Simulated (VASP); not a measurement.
# RuS₂: electron bands

RuS₂ in the cubic space group Pa3̄; a = 5.628 Å. The plot shows bands calculated in VASP with the r²SCAN functional (4 × 4 × 4 k-points). Dots are the computed points. Zero is the top of the valence band.

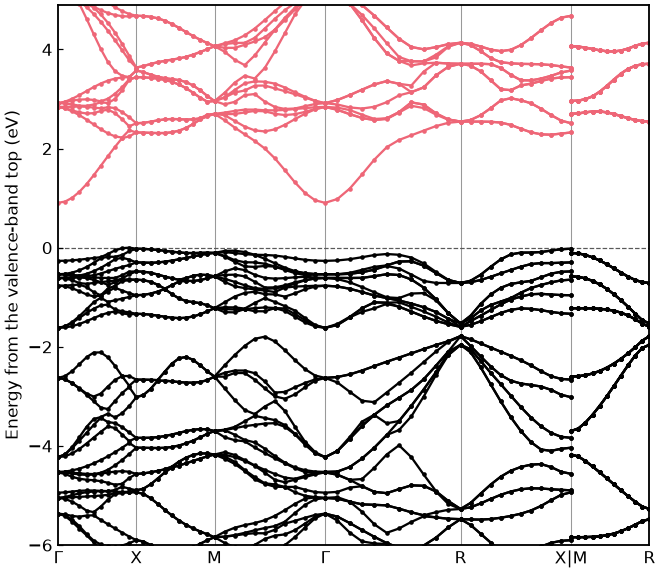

Along this path the valence-band top lies between X and Γ (about 9 % of the way from X) and the conduction-band bottom at Γ. The gap between them is 0.90 eV and indirect; the smallest vertical gap is 1.17 eV, at Γ. The uppermost set of filled bands, 12 in number, spans 1.6 eV on these lines. Spin–orbit coupling isn't included.

| point | highest filled (eV) | lowest empty (eV) | difference (eV) |
| --- | --- | --- | --- |
| Γ | −0.27 | 0.90 | 1.17 |
| X | −0.02 | 2.32 | 2.35 |
| M | −0.11 | 2.70 | 2.81 |
| R | −0.71 | 2.54 | 3.26 |

The run (VASP, SCF and bands, r2SCAN, RuS2, 12 atoms, k-mesh 4×4×4, cutoff 400 eV) took 2.4 min on 8 MPI ranks of Intel Xeon 6975P-C (Granite Rapids), shared host.
